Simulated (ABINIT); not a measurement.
# SnS (Pnma): modes at Γ and the response to a field, part 2 of 3

Aim: the zone-centre modes of SnS (Pnma).

ABINIT 10.8.3; DFT LDA, scalar-relativistic, plane waves, HGH norm-conserving pseudopotentials.

So far. Step 3 (Relaxing the cell and atoms): The volume changes by -5.6 % in this run and stands -5.6 % from the first cell. Step 4 (Self-consistent run for the response): The cell stands at -0.54 GPa: the relaxation ran with a smoothed and higher cutoff and on another k mesh. The relaxed cell has a, b, c = 10.984, 3.940, 4.222 Å (conventional setting).

**6. Zone-centre response**

The derivative of the wavefunctions by k comes first, since the response to a field is built on it; then the field and the displacements that symmetry doesn't supply are solved at q = 0.

It reads the wavefunctions written in step 4.

The input, dfpt_gamma.abi:

```
ndtset 2

# common to the responses
getwfk_filepath "gso_WFK"
kptopt 2
nqpt 1
qpt 0.0 0.0 0.0
asr 0
chneut 0

# d/dk
rfelfd1 2
rfdir1 1 1 1
iscf1 -3
tolwfr1 1.0d-20

# displacements, field
rfphon2 1
rfatpol2 1 8
rfdir2 1 1 1
rfelfd2 3
getddk2 1
tolvrs2 1.0d-10
prtwf2 0

# basis, mesh and filling
ecut 24.0
ixc 7
ngkpt 2 6 6
nshiftk 1
shiftk 0.5 0.5 0.5
istwfk *1
occopt 1
nband 20
nstep 100
diemac 9.0
prtebands 0
prtgsr 0
useylm 1

# cell and atoms
acell 20.756457 7.445003615 7.978900009
rprim 
    1.0 0.0 0.0
    0.0 1.0 0.0
    0.0 0.0 1.0
ntypat 2
znucl 50 16
natom 8
typat 1 1 1 1 2 2 2 2
xred 
    0.1181686546 0.25 0.1134904483
    0.3818313454 0.75 0.6134904483
    0.6181686546 0.25 0.3865095517
    0.8818313454 0.75 0.8865095517
    0.8528670407 0.25 0.4777708021
    0.6471329593 0.75 0.9777708021
    0.3528670408 0.25 0.0222291979
    0.1471329592 0.75 0.5222291979
pp_dirpath "./pseudo"
pseudos "Sn.hgh, S.hgh"
```

The run is started by

```bash
$ OMP_NUM_THREADS=1 mpirun -n 16 abinit dfpt_gamma.abi > dfpt_gamma.log
```

Numbers of over 12 decimals in the logs are rounded to 6 here.

dfpt_gamma.abo, the main output file:

```text
[banners, grids, parts of the stress and lines that vanish by symmetry left out]
- input  file    -> dfpt_gamma.abi
- output file    -> dfpt_gamma.abo
- root for input  files -> dfpt_gammai
[...]
DATASET    1 : space group Pn m a (# 62); Bravais oP (primitive ortho.)
[...]
nfft =      124416          nkpt =          36
[...]
DATASET    2 : space group Pn m a (# 62); Bravais oP (primitive ortho.)
[...]
nfft =      124416          nkpt =          36
[...]
== DATASET  1 ==================================================================
[...]
cutoff_energies: {ecut:  24.0, pawecutdg:  -1.0, }
[...]
Exchange-correlation functional for the present dataset will be:
  LDA: Perdew-Wang 92 LSD fit to Ceperley-Alder data - ixc=7
[...]
- 16.00000   6.00000     10605                znucl, zion, pspdat
[...]
Perturbation : derivative vs k along direction   1
[...]
-ETOT  1  -3.491637     -3.492E+00 1.631E-02 0.000E+00
 ETOT  2  -3.511417     -1.978E-02 3.884E-04 0.000E+00
 ETOT  3  -3.511780     -3.633E-04 2.033E-05 0.000E+00
 ETOT  4  -3.511792     -1.170E-05 7.709E-07 0.000E+00
 ETOT  5  -3.511792     -4.760E-07 5.630E-08 0.000E+00
[...]
At SCF step   16   max residual=  9.87E-21 < tolwfr=  1.00E-20 =>converged.
[...]
Perturbation : derivative vs k along direction   2
[...]
-ETOT  1  -28.743217556920     -2.874E+01 2.301E-01 0.000E+00
[...]
At SCF step   17   max residual=  9.94E-21 < tolwfr=  1.00E-20 =>converged.
[...]
Perturbation : derivative vs k along direction   3
[...]
-ETOT  1  -24.884396915695     -2.488E+01 1.485E-01 0.000E+00
[...]
At SCF step   17   max residual=  9.99E-21 < tolwfr=  1.00E-20 =>converged.
[...]
1        1       2.3048112171   -0.0000000000
     1        2       0.0000000000    0.0000000000
     1        3       0.0000000000    0.0000000000
     2        1       0.0000000000    0.0000000000
     2        2       2.9303786769    0.0000000000
     2        3       0.0000000000    0.0000000000
     3        1       0.0000000000    0.0000000000
     3        2       0.0000000000    0.0000000000
     3        3       2.7031832911    0.0000000000
[...]
== DATASET  2 ==================================================================
[...]
cutoff_energies: {ecut:  24.0, pawecutdg:  -1.0, }
[...]
Exchange-correlation functional for the present dataset will be:
  LDA: Perdew-Wang 92 LSD fit to Ceperley-Alder data - ixc=7
[...]
Perturbation : displacement of atom   1   along direction   1
[...]
-ETOT  1   3741.7615124849      3.111E+03 6.670E+00 5.378E+07
[...]
At SCF step   17       vres2   =  4.45E-12 < tolvrs=  1.00E-10 =>converged.
[...]
Perturbation : displacement of atom   1   along direction   2
[...]
-ETOT  1   9.616411     -5.229E+01 1.890E-01 1.982E+04
[...]
At SCF step   10       vres2   =  3.96E-11 < tolvrs=  1.00E-10 =>converged.
[...]
Perturbation : displacement of atom   1   along direction   3
[...]
-ETOT  1   16.199091041720     -5.689E+01 6.313E-01 3.908E+04
[...]
At SCF step   14       vres2   =  5.46E-11 < tolvrs=  1.00E-10 =>converged.
[...]
Perturbation : displacement of atom   5   along direction   1
[...]
-ETOT  1   14705.106392097      1.158E+04 2.272E+01 1.970E+08
[...]
At SCF step   17       vres2   =  2.58E-11 < tolvrs=  1.00E-10 =>converged.
[...]
Perturbation : displacement of atom   5   along direction   2
[...]
-ETOT  1   160.86430824577     -1.982E+02 1.070E+00 3.069E+05
[...]
Perturbation : displacement of atom   5   along direction   3
[...]
-ETOT  1   222.98265276632     -1.959E+02 2.026E+00 4.865E+05
[...]
Perturbation : homogeneous electric field along direction   1
[...]
-ETOT  1  -96.260186803350     -9.626E+01 1.567E+00 2.238E+04
[...]
Perturbation : homogeneous electric field along direction   2
[...]
-ETOT  1  -1327.1850713351     -1.327E+03 3.533E+01 4.470E+04
[...]
At SCF step   10       vres2   =  2.93E-11 < tolvrs=  1.00E-10 =>converged.
[...]
Perturbation : homogeneous electric field along direction   3
[...]
-ETOT  1  -862.41035975009     -8.624E+02 1.713E+01 7.236E+05
[...]
ETOT 11  -976.56479771528     -6.719E-11 2.274E-12 1.226E-08
 ETOT 12  -976.56479771527      7.503E-12 1.332E-13 9.063E-11
 At SCF step   12       vres2   =  9.06E-11 < tolvrs=  1.00E-10 =>converged.
[...]
Dielectric tensor, in cartesian coordinates,
[...]
1   10   1   10        12.7735214378        -0.0000000000
   1   10   2   10        -0.0000000000        -0.0000000000
   1   10   3   10        -0.0000000000        -0.0000000000
   2   10   1   10        -0.0000000000        -0.0000000000
   2   10   2   10        20.6205500515        -0.0000000000
   2   10   3   10        -0.0000000000        -0.0000000000
   3   10   1   10        -0.0000000000        -0.0000000000
   3   10   2   10        -0.0000000000        -0.0000000000
   3   10   3   10        17.0500384663        -0.0000000000
  Effective charges, in cartesian coordinates,
[...]
1    1   1   10         3.8894087462         0.0000000000
   2    1   1   10         0.0000000000         0.0000000000
   3    1   1   10         0.0380987213         0.0000000000
   1    2   1   10         3.8894087462         0.0000000000
   2    2   1   10         0.0000000000         0.0000000000
[...]
Effective charges, in cartesian coordinates,
[...]
2   10   1    8         0.0000000000         0.0000000000
   3   10   1    8        -0.5892454999         0.0000000000
   1   10   2    8         0.0000000000         0.0000000000
   2   10   2    8        -4.4397824033         0.0000000000
   3   10   2    8         0.0000000000         0.0000000000
   1   10   3    8        -0.4331625244         0.0000000000
   2   10   3    8         0.0000000000         0.0000000000
   3   10   3    8        -3.5954607135         0.0000000000
  Phonon wavevector (reduced coordinates) :  0.00000  0.00000  0.00000
 Phonon energies in Hartree :
[...]
Phonon frequencies in cm-1    :
-  5.819420E-01  1.553813E+00  1.978887E+00  4.023178E+01  4.818659E+01
-  5.650553E+01  6.789016E+01  6.792991E+01  6.798600E+01  8.347034E+01
-  9.302386E+01  9.792130E+01  1.468098E+02  1.670408E+02  1.820813E+02
-  1.836226E+02  1.950741E+02  1.972332E+02  2.109132E+02  2.186019E+02
-  2.268517E+02  2.271093E+02  2.273370E+02  2.755480E+02
  Phonon at Gamma, with non-analyticity in the
[...]
Phonon energies in Hartree :
[...]
Phonon frequencies in cm-1    :
-  5.819420E-01  1.978887E+00  7.503046E+00  4.023178E+01  4.818659E+01
-  5.650553E+01  6.789016E+01  6.792991E+01  6.841462E+01  8.347034E+01
-  9.302386E+01  9.792130E+01  1.468098E+02  1.670408E+02  1.836226E+02
-  1.950741E+02  1.972332E+02  2.109132E+02  2.168954E+02  2.268517E+02
-  2.271093E+02  2.273370E+02  2.753649E+02  2.755480E+02
  Phonon at Gamma, with non-analyticity in the
[...]
Phonon energies in Hartree :
[...]
Phonon frequencies in cm-1    :
-  5.819420E-01  1.553813E+00  2.184762E+00  4.023178E+01  4.818659E+01
-  5.650553E+01  6.789016E+01  6.792991E+01  6.798600E+01  8.347034E+01
-  9.302386E+01  9.792130E+01  1.670408E+02  1.820813E+02  1.836226E+02
-  1.950741E+02  1.972332E+02  2.109132E+02  2.186019E+02  2.268517E+02
-  2.271093E+02  2.273370E+02  2.489978E+02  2.755480E+02
  Phonon at Gamma, with non-analyticity in the
[...]
Phonon energies in Hartree :
[...]
Phonon frequencies in cm-1    :
-  8.677078E-01  1.553813E+00  1.978887E+00  4.023178E+01  4.818659E+01
-  5.650553E+01  6.789016E+01  6.792991E+01  6.798600E+01  8.347034E+01
-  9.302386E+01  1.024198E+02  1.468098E+02  1.670408E+02  1.820813E+02
-  1.950741E+02  1.972332E+02  2.109132E+02  2.163206E+02  2.186019E+02
-  2.268517E+02  2.273370E+02  2.657348E+02  2.755480E+02
[...]
fcart2     0.0000000000E+00  0.0000000000E+00  0.0000000000E+00
           strten2     0.0000000000E+00  0.0000000000E+00  0.0000000000E+00
================================================================================
```

Wall time 3.1 min (16 MPI ranks of Arm Neoverse V2, shared host).

This step gave:

```yaml
miss_of_the_charge_sum_rule: 1.869 e
largest_acoustic_frequency_at_the_zone_centre_before_the_sum_rule: 1.98 cm⁻¹
highest_optical_zone_centre_mode_no_lo_to_term: 275.6 cm⁻¹
lowest_optical_zone_centre_mode: 40.23 cm⁻¹
mean_high_frequency_dielectric_constant: 16.81
largest_born_charge_in_size_third_of_the_trace: 3.930 e
```

Born charge (rows field, columns displacement), before the sum rule (e), principal values of the symmetric part by kind of site:

```csv
atom,atoms with these values,low,middle,high,mean
Sn1,4,3.42,4.02,4.35,3.93
S5,4,-4.44,-4.03,-2.99,-3.82
```

In full for S5:

```
-3.42  0.00 -0.43
 0.00 -4.44  0.00
-0.59  0.00 -3.60
```

High-frequency dielectric tensor:

```
12.77  0.00  0.00
 0.00 20.62  0.00
 0.00  0.00 17.05
```

The acoustic modes at Γ come out as far as 2.0 cm⁻¹ from zero, where they should vanish, a small numerical error; the Born charges miss their sum rule by 1.9 e, too much: mesh or cutoff is short for the field response.

**7. Zone-centre analysis**

anaddb reads the merged derivatives, imposes the acoustic sum rule and charge neutrality, and adds the LO-TO term along chosen directions.

The input, anaddb.abi:

```
ddb_filepath "gamma_DDB"
output_file "anaddb.abo"
outdata_prefix "anaddb"
asr 1
chneut 1
enunit 2
eivec 1
nph1l 1
qph1l 0.0 0.0 0.0 1.0
dieflag 1
nph2l 3
qph2l 
    1.0 0.0 0.0 0.0
    0.0 0.0 1.0 0.0
    1.0 1.0 1.0 0.0
```

The input, mrgddb.in:

```
gamma_DDB
merged
2
dfpt_gammao_DS2_DDB
gso_DDB
```

The run is started by

```bash
$ mrgddb < mrgddb.in > mrgddb.log
$ OMP_NUM_THREADS=1 anaddb anaddb.abi > anaddb.log
```

anaddb.abo, the main output file:

```text
[banners, grids, parts of the stress and lines that vanish by symmetry left out]
-outvars_anaddb: echo values of input variables ----------------------

 Flags :
[...]
Dielectric Tensor and Effective Charges
[...]
Effective charge tensors after
[...]
Phonon wavevector (reduced coordinates) :  0.00000  0.00000  0.00000
 Phonon energies in Hartree :
[...]
Phonon energies in meV     :
-  0.000000E+00  0.000000E+00  0.000000E+00  4.987609E+00  5.970414E+00
-  7.004771E+00  8.415756E+00  8.421448E+00  8.428954E+00  1.034843E+01
-  1.153373E+01  1.214064E+01  1.819593E+01  2.070469E+01  2.257262E+01
-  2.276655E+01  2.418665E+01  2.444828E+01  2.614471E+01  2.710239E+01
-  2.812199E+01  2.815433E+01  2.818658E+01  3.416090E+01
 Phonon frequencies in cm-1    :
-  0.000000E+00  0.000000E+00  0.000000E+00  4.022778E+01  4.815463E+01
-  5.649729E+01  6.787765E+01  6.792356E+01  6.798410E+01  8.346571E+01
-  9.302581E+01  9.792085E+01  1.467601E+02  1.669946E+02  1.820605E+02
-  1.836246E+02  1.950785E+02  1.971886E+02  2.108713E+02  2.185955E+02
-  2.268192E+02  2.270799E+02  2.273401E+02  2.755262E+02
 Phonon frequencies in Thz     :
-  0.000000E+00  0.000000E+00  0.000000E+00  1.205999E+00  1.443640E+00
-  1.693746E+00  2.034921E+00  2.036297E+00  2.038112E+00  2.502239E+00
-  2.788844E+00  2.935593E+00  4.399757E+00  5.006372E+00  5.458036E+00
-  5.504928E+00  5.848305E+00  5.911567E+00  6.321764E+00  6.553329E+00
-  6.799867E+00  6.807686E+00  6.815486E+00  8.260069E+00
 Phonon energies in Kelvin  :
-  0.000000E+00  0.000000E+00  0.000000E+00  5.787880E+01  6.928377E+01
-  8.128699E+01  9.766080E+01  9.772684E+01  9.781395E+01  1.200885E+02
[...]
-  3.263421E+02  3.267174E+02  3.270917E+02  3.964208E+02
[...]
-  1  0.00000000E+00  0.00000000E+00 -9.53726526E-04
-     0.00000000E+00  0.00000000E+00  0.00000000E+00
-  2  0.00000000E+00  0.00000000E+00 -9.53726526E-04
-     0.00000000E+00  0.00000000E+00  0.00000000E+00
-  3  0.00000000E+00  0.00000000E+00 -9.53726526E-04
-     0.00000000E+00  0.00000000E+00  0.00000000E+00
-  4  0.00000000E+00  0.00000000E+00 -9.53726526E-04
-     0.00000000E+00  0.00000000E+00  0.00000000E+00
-  5  0.00000000E+00  0.00000000E+00 -9.53726347E-04
-     0.00000000E+00  0.00000000E+00  0.00000000E+00
-  6  0.00000000E+00  0.00000000E+00 -9.53726347E-04
-     0.00000000E+00  0.00000000E+00  0.00000000E+00
-  7  0.00000000E+00  0.00000000E+00 -9.53726347E-04
-     0.00000000E+00  0.00000000E+00  0.00000000E+00
-  8  0.00000000E+00  0.00000000E+00 -9.53726347E-04
-     0.00000000E+00  0.00000000E+00  0.00000000E+00
[...]
-  1  0.00000000E+00  9.53726435E-04  0.00000000E+00
-     0.00000000E+00  0.00000000E+00  0.00000000E+00
-  2  0.00000000E+00  9.53726435E-04  0.00000000E+00
-     0.00000000E+00  0.00000000E+00  0.00000000E+00
[...]
-     0.00000000E+00  0.00000000E+00  0.00000000E+00
[...]
-     0.00000000E+00  0.00000000E+00  0.00000000E+00
[...]
-     0.00000000E+00  0.00000000E+00  0.00000000E+00
[...]
-     0.00000000E+00  0.00000000E+00  0.00000000E+00
[...]
-   1     Real    0.0000E+00  0.0000E+00  0.0000E+00  0.0000E+00  0.0000E+00  0.0000E+00  0.0000E+00
[...]
-   2     Real    0.0000E+00  0.0000E+00  0.0000E+00  0.0000E+00  0.0000E+00  0.0000E+00  0.0000E+00
[...]
-   3     Real    0.0000E+00  0.0000E+00  0.0000E+00  0.0000E+00  0.0000E+00  0.0000E+00  0.0000E+00
[...]
-   7     Real    0.0000E+00  0.0000E+00  0.0000E+00  0.0000E+00  0.0000E+00  0.0000E+00  0.0000E+00
[...]
-   8     Real    0.0000E+00  0.0000E+00  0.0000E+00  0.0000E+00  0.0000E+00  0.0000E+00  0.0000E+00
[...]
-   9     Real    3.8485E-06  0.0000E+00  0.0000E+00  0.0000E+00  0.0000E+00  0.0000E+00  3.8485E-06
[...]
Phonon at Gamma, with non-analyticity in the
[...]
Phonon energies in Hartree :
[...]
Phonon energies in meV     :
[...]
Phonon frequencies in cm-1    :
[...]
Phonon frequencies in Thz     :
[...]
Phonon energies in Kelvin  :
[...]
-  1.338434E+02  1.408863E+02  2.111550E+02  2.402679E+02  2.641949E+02
-  2.806744E+02  2.837105E+02  3.033968E+02  3.122404E+02  3.263421E+02
[...]
-  4 -9.44244733E-04  0.00000000E+00  2.61827200E-04
-     0.00000000E+00  0.00000000E+00  0.00000000E+00
-  5 -8.47624272E-04  0.00000000E+00  6.29384102E-05
-     0.00000000E+00  0.00000000E+00  0.00000000E+00
-  6 -8.47624272E-04  0.00000000E+00 -6.29384102E-05
-     0.00000000E+00  0.00000000E+00  0.00000000E+00
-  7  8.47624272E-04  0.00000000E+00  6.29384102E-05
-     0.00000000E+00  0.00000000E+00  0.00000000E+00
-  8  8.47624272E-04  0.00000000E+00 -6.29384102E-05
-     0.00000000E+00  0.00000000E+00  0.00000000E+00
[...]
-  1  0.00000000E+00  1.04868907E-03  0.00000000E+00
-     0.00000000E+00  0.00000000E+00  0.00000000E+00
[...]
Phonon at Gamma, with non-analyticity in the
[...]
Phonon energies in Hartree :
[...]
Phonon energies in meV     :
-  0.000000E+00  0.000000E+00  0.000000E+00  4.987609E+00  5.970414E+00
-  7.004771E+00  8.415756E+00  8.421448E+00  8.428954E+00  1.034843E+01
-  1.153373E+01  1.269659E+01  1.819593E+01  2.070469E+01  2.257262E+01
-  2.418665E+01  2.444828E+01  2.614471E+01  2.681103E+01  2.710239E+01
[...]
Phonon frequencies in cm-1    :
[...]
Phonon frequencies in Thz     :
[...]
Phonon energies in Kelvin  :
[...]
Phonon at Gamma, with non-analyticity in the
[...]
Phonon energies in Hartree :
[...]
Phonon energies in meV     :
[...]
Phonon frequencies in cm-1    :
[...]
Phonon frequencies in Thz     :
[...]
Phonon energies in Kelvin  :
[...]
-  1.338434E+02  1.424000E+02  2.318122E+02  2.402679E+02  2.632075E+02
-  2.806744E+02  2.837105E+02  3.033968E+02  3.127482E+02  3.212243E+02
[...]
-  7 -3.54219678E-05  2.99561741E-05  6.40325290E-04
-     0.00000000E+00  0.00000000E+00  0.00000000E+00
-  8 -4.69511079E-05  2.99561741E-05 -6.05069176E-04
-     0.00000000E+00  0.00000000E+00  0.00000000E+00
[...]
Direction                     Dielectric constant
[...]
0.00000   0.00000   1.00000     35.30914604
   1.00000   1.00000   1.00000     41.51879572
-
```

It took 0.52 s on 1 thread.

Read from the output:

```
highest optical zone-centre mode (no LO-TO term) : 275.5 cm⁻¹
mean static dielectric constant                  : 41.52
highest mode moved by the LO-TO term             : 280.9 cm⁻¹
```

No LO-TO term; unit eigenvectors of the mass-weighted matrix, from anaddb's displacements. Modes at Γ, with each element's share of the kinetic energy:

```csv
mode,frequency (cm⁻¹),Sn %,S %
1,0.0,79,21
2,0.0,79,21
3,0.0,79,21
4,40.2,88,12
5,48.2,83,17
6,56.5,95,5
7,67.9,83,17
8,67.9,95,5
9,68.0,91,9
10,83.5,90,10
11,93.0,80,20
12,97.9,87,13
13,146.8,21,79
14,167.0,17,83
15,182.1,21,79
16,183.6,27,73
17,195.1,26,74
18,197.2,5,95
19,210.9,5,95
20,218.6,9,91
21,226.8,5,95
22,227.1,7,93
23,227.3,8,92
24,275.5,18,82
```

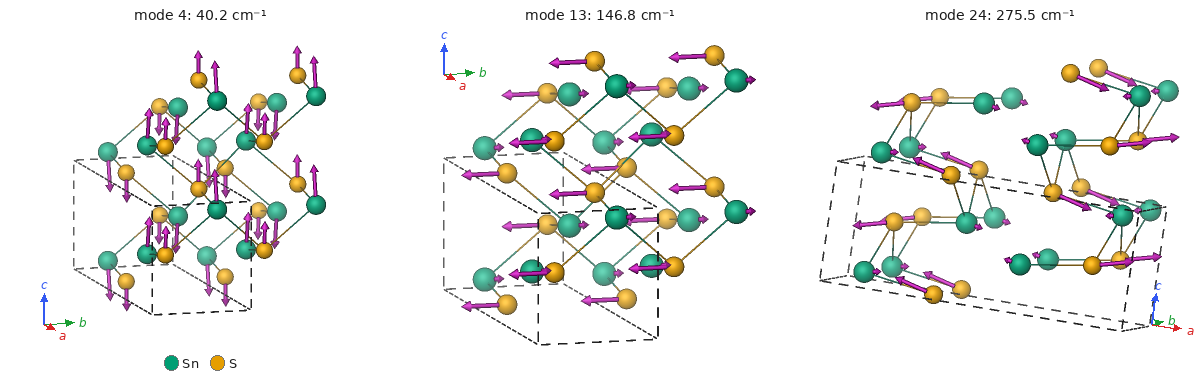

Displacement patterns of modes 4, 13 and 24 at Γ; arrows are exaggerated. 1×2×2 cells are drawn.

Static dielectric tensor (ions relaxed, fixed cell):

```
30.35  0.00  0.00
 0.00 58.90  0.00
 0.00  0.00 35.31
```

Before neutrality was imposed the Born charges missed it by 1.9 e, so ε₀, the LO modes and the intensities above are not converged in mesh or cutoff.

(Continued in part 3 of 3.)

[Host names and launcher messages were left out of these logs when they were recorded.]

[Logs are printed without paths, hosts, clocks, repeated set-up lines and the standing remarks that a program may print on its own settings, such as how far it seeks lower states.]

[Hosts, paths, dates, database ids (printed as entryN), source tags and the programs' standing remarks are cut or masked in the printed files.]
